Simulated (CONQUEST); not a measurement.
# TiOs: density-of-states run

System: TiOs (Pm-3m, 2 atoms in the cell).
Method: Kohn-Sham DFT of a periodic cell, OLYP, PseudoDojo NC PBE, no spin polarisation (CONQUEST 1.3).

The structure derives from an entry of the Crystallography Open Database.

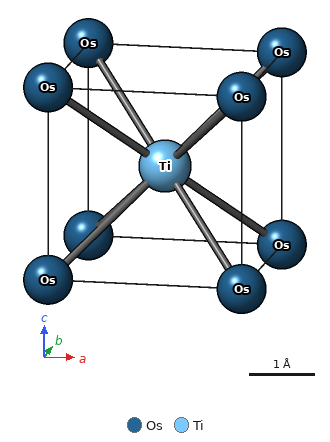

Figure 1. The structure (ball-and-stick view of the cell of the calculation, seen slightly off an axis).

**The input**
```
IO.Title TiOs
IO.Coordinates coords.dat
IO.FractionalAtomicCoords F
IO.Iprint 2
IO.Iprint_init 1
General.NumberOfSpecies 2
General.PseudopotentialType hamann
General.FunctionalType -110131
General.DifferentFunctional T
AtomMove.TypeOfRun static
AtomMove.FullStress T
Grid.GridCutoff 50
DM.SolutionMethod diagon
Diag.MPMesh T
Diag.GammaCentred T
Diag.MPMeshX 9
Diag.MPMeshY 9
Diag.MPMeshZ 9
Diag.kT 0.00183747
minE.SCTolerance 1e-6
SC.MaxIters 100
IO.AtomChargeOutput T
SC.LinearMixingFactor 0.9
IO.writeDOS T
IO.write_proj_DOS T
%block ChemicalSpeciesLabel
1 190.200 Os
2 47.880 Ti
%endblock
```

Hardware: 1 thread of Intel Xeon @ 2.50GHz (Skylake/Cascade Lake), 16 GiB of memory available, shared host.

Launched with:
```bash
Conquest, then PostProcessCQ with the Process lines added to Conquest_input
```

**What the program printed**
```
Simulation cell dimensions:     5.8204 a0 x     5.8204 a0 x     5.8204 a0

      Atomic coordinates (a0)
         Atom         X         Y         Z  Species
            1    0.0000    0.0000    0.0000        1
            2    2.9102    2.9102    2.9102        2

         Monkhorst-Pack mesh:   9 x   9 x   9 gamma-centred
        This calculation includes non-local pseudopotentials,
         with a maximum core radius of      8.22691935

    Job title: TiOs
    Job to be run: static calculation

    Ground state search:
      Support functions represented with PAO basis
      1:1 PAO to SF mapping
      Non-spin-polarised electrons
      Solving for the K matrix using diagonalisation
      Using Fermi-Dirac smearing

    Integration grid size:     20 x   20 x   20

    Integration grid spacing:  0.291 a0 x 0.291 a0 x 0.291 a0

    Number of species:  2
    --------------------------------------------------------
    |   #  mass (au)  Charge (e)  SF Rad (a0)  NSF  Label  |
    --------------------------------------------------------
    |   1    190.200      16.000        7.857   13  Os     |
    |   2     47.880      12.000        8.731   13  Ti     |
    --------------------------------------------------------
          SCF tolerance:                 0.00000100
          SCF iterations:               100

    LibXC version:  6. 2. 2
    Using the GGA functional Handy & Cohen OPTX 01
    Using the GGA functional Lee, Yang & Parr

           radial cut-off to be used is taken to be max PAO cut-off radius for this species:    7.395968

           greatest ang. mom. for making density from PAOs:  2

           radial cut-off to be used is taken to be max PAO cut-off radius for this species:    8.226919

           greatest ang. mom. for making density from PAOs:  2
    Minimum blocs/proc is      125. Maximum blocs/proc is      125
    set_atom_dens: In set_atomic_density, electrons :      28.000000000000
 matrix_size & matrix_size_padH =           26          26

    Screened ion int: energy:    -118.998316074742 Ha

    new_SC_potl: Starting.  Tolerance:  0.10000E-05

    PulayMixSC: Starting Pulay mixing, A_up =  0.900 A_dn =  0.900
    PulayMixSC: Spin non-polarised calculation.
          Harris-Foulkes Energy            :      -160.924380399404384 Ha
          GroundState Energy (E-(1/2)TS)   :      -160.924405305693313 Ha
          Free Energy (E-TS)               :      -160.924430211982269 Ha
          DFT Total Energy                 :      -160.885699217789607 Ha
          Total number of electrons        :        28.000000000000313
    PulayMixSC: Pulay iteration     1 residual:              0.35951E-02
          Harris-Foulkes Energy            :      -161.139942405494821 Ha
          GroundState Energy (E-(1/2)TS)   :      -161.140061467089907 Ha
          Free Energy (E-TS)               :      -161.140180528685022 Ha
          DFT Total Energy                 :      -158.456149745112299 Ha
          Total number of electrons        :        28.000007099295342
    PulayMixSC: Pulay iteration     2 residual:              0.21085E-01
          Harris-Foulkes Energy            :      -160.922111292897625 Ha
          GroundState Energy (E-(1/2)TS)   :      -160.922142360578306 Ha
          Free Energy (E-TS)               :      -160.922173428258986 Ha
          DFT Total Energy                 :      -160.886957282539925 Ha
          Total number of electrons        :        28.000007464893432
    PulayMixSC: Pulay iteration     3 residual:              0.23629E-02
          Harris-Foulkes Energy            :      -160.917710906352710 Ha
          GroundState Energy (E-(1/2)TS)   :      -160.917764469986906 Ha
          Free Energy (E-TS)               :      -160.917818033621103 Ha
          DFT Total Energy                 :      -160.917140251545931 Ha
          Total number of electrons        :        28.000006162806805
    PulayMixSC: Pulay iteration     4 residual:              0.44759E-03
          Harris-Foulkes Energy            :      -160.917582312754632 Ha
          GroundState Energy (E-(1/2)TS)   :      -160.917635513937199 Ha
          Free Energy (E-TS)               :      -160.917688715119738 Ha
          DFT Total Energy                 :      -160.916831316554067 Ha
          Total number of electrons        :        28.000006910495959
    PulayMixSC: Pulay iteration     5 residual:              0.38114E-03
          Harris-Foulkes Energy            :      -160.917450680479789 Ha
          GroundState Energy (E-(1/2)TS)   :      -160.917511983294361 Ha
          Free Energy (E-TS)               :      -160.917573286108933 Ha
          DFT Total Energy                 :      -160.917450360461430 Ha
          Total number of electrons        :        28.000006159379314
    PulayMixSC: Pulay iteration     6 residual:              0.85343E-05
          Harris-Foulkes Energy            :      -160.917451386325411 Ha
          GroundState Energy (E-(1/2)TS)   :      -160.917512278645603 Ha
          Free Energy (E-TS)               :      -160.917573170965767 Ha
          DFT Total Energy                 :      -160.917450979264345 Ha
          Total number of electrons        :        28.000007935637477
    PulayMixSC: Pulay iteration     7 residual:              0.87826E-05
          Harris-Foulkes Energy            :      -160.917450318609099 Ha
          GroundState Energy (E-(1/2)TS)   :      -160.917511452236255 Ha
          Free Energy (E-TS)               :      -160.917572585863439 Ha
          DFT Total Energy                 :      -160.917450318273410 Ha
          Total number of electrons        :        28.000007683459462
    PulayMixSC: Pulay iteration     8 residual:              0.23862E-06
    PulayMixSC: Reached SCF tolerance of  0.23862E-06 after      8 iterations
      | Number of electrons      =        28.000008
      |* band energy as 2Tr[K.H] =       -36.949037983483677 Ha
      |  screened ion-ion energy =      -118.998316074742036 Ha
      |  Ha correction           =         0.419042475372053 Ha
      |  XC correction           =        -5.389137411764191 Ha
      | GS Energy as E-(1/2)TS   =      -160.917511452236255 Ha
      | Free Energy as E-TS      =      -160.917572585863439 Ha
      |* Harris-Foulkes energy   =      -160.917450318609099 Ha
      |* DFT total energy        =      -160.917450318273410 Ha
      |  estimated accuracy      =        -0.000000000335689 Ha
    get_E_and_F: Change in energy during last step of electronic optimisation:  0.10677E-05

    BIBLIOGRAPHY: Please consider citing the following references in the conquest.bib file

    CONQUEST:         Bowler2002pt, Miyazaki2004, Nakata2020
    Basis:            Bowler2019
    DM:               Bowler:2006xr
    Pseudopotentials: Hamann2013, Bowler2019
    XC references from LibXC:
      C. Lee, W. Yang, and R. G. Parr.,  Phys. Rev. B 37, 785 (1988)

    Warnings written to file Conquest_warnings; please check
```

**File PostProcessCQ.log**
```
CONQUEST charge density conversion and STM image simulation

D. R. Bowler (UCL) and A. Nakata (NIMS)

  Creating projected density of states (pDOS); also generating DOS

  Calculating density of states (DOS)
    Reading k-points from eigenvalues file, not setting from input file
    Fermi level:     -0.27415 Ha   (=    -7.460 eV)
  Reading bands between   -0.100E+13Ha and    0.100E+13Ha
  Bands     1 to    26 were written out by CONQUEST
  DOS lower limit set by user:     -0.72410 Ha
  DOS upper limit set by user:      0.07590 Ha
  Sigma set by user:     0.005000 Ha
  Dividing DOS into   301 bins of width     0.002800 Ha
 iDOS_low is    7.9999999271996085
  DOS between      -0.744 Ha and Ef integrates to       12.000 electrons
  DOS between      -0.744 Ha and       0.096 Ha integrates to       24.649 electrons

  Calculating projected density of states (DOS)
    Resolving in l
    Producing pDOS for all atoms in cell
  Opening block file: hilbert_make_blk.dat
  Original run on        1 processors
  Results of integrating pDOS between      -0.744 and       0.096 Ha (electrons per atom).
       Atom       Total        l=0        l=1        l=2
          1       8.297      0.853      0.745      6.699
          2       3.703      0.410      0.718      2.575
  Integrated pDOS:      12.000 electrons
```

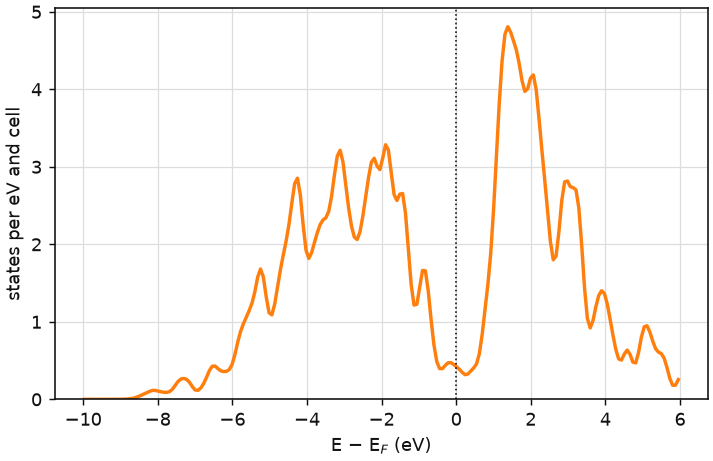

Figure 2. Density of states from the levels on the mesh of the run, whose fine structure reflects that mesh, with energies from the Fermi level of the run. At the top of the window the curve may fall because the computed bands end.

**Key numbers**

| quantity | value |
| --- | --- |
| outcome | converged |
| space group (tolerance 0.01 Å) | Pm-3m (221) |
| electrons treated | 28 |
| free energy | −4378.7902 eV |
| Fermi energy of the self-consistent step | −7.460 eV |
| gap on the k-point mesh | none (metallic) |
| wall time | 1.9 min |
| peak memory | 0.14 GiB |

**Remarks**

Settings chosen away from the usual ones: SC.LinearMixingFactor set to 0.9. The settings depart from the standard set-up of this series, which can bear on the numbers. Further notes kept with the run: read_and_write: Functional in input file differs to pseudopotential but proceeding: -110131 101. Points of doubt noted for this run: potential of other functional; small atomic basis. Spin–orbit coupling is left out, which matters for Os.
